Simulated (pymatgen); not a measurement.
# MnO₂ seen with X-rays and with neutrons

MnO₂ in the tetragonal space group P4₂/m, a = 9.327 Å and c = 2.856 Å (computed by DFT). The two patterns below are simulations from the same structure, for Cu Kα radiation (1.5418 Å) and neutrons of 1.494 Å (without magnetic scattering). The axis Q = 4π sin θ/λ doesn’t depend on the wavelength, so lines of the same planes stand at the same place.

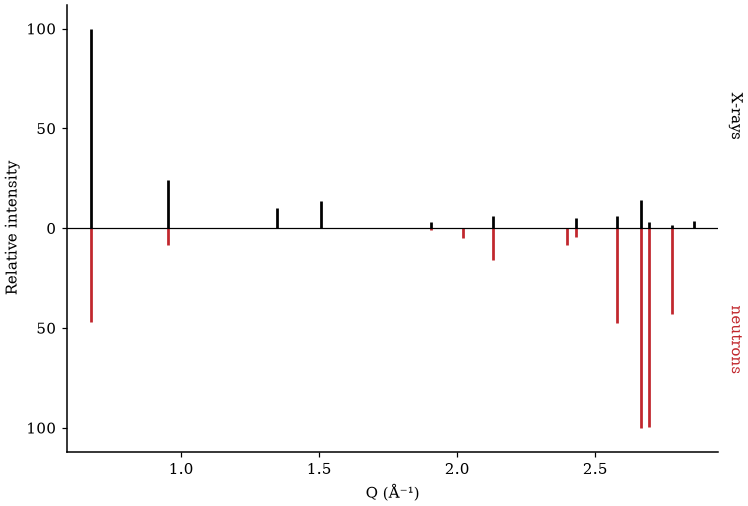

In the range that both cover, (100) (d = 9.327 Å) is the strongest line with X-rays and (211) (d = 2.356 Å) with neutrons. (400) goes from 3 % with X-rays to 100 % with neutrons. (100) goes from 100 % with X-rays to 47 % with neutrons. X-rays scatter from electrons, so Mn with 25 of them outweighs O with 8, and the atoms' scattering falls off towards high Q. Neutrons scatter from nuclei, without such a fall-off, and with scattering lengths that have nothing to do with the number of electrons: −3.7 fm for Mn and 5.8 fm for O. The negative sign of Mn means a phase opposite to that of the other nuclei. The X-ray pattern was computed with the atoms at rest, the neutron pattern with B factors of 0.9 to 1.2 Å². Both patterns are scaled to their strongest line in the range shown; lines under about 1 % are missing. The structure is taken as given: this run doesn't tell whether it is the form that the compound takes at room conditions.

What the underlying runs cost (pymatgen, MnO2), all on 1 thread of Arm Neoverse V1, shared host:

| run | wall time |
| --- | --- |
| X-ray powder pattern | 1.6 s |
| neutron powder pattern | 1.4 s |
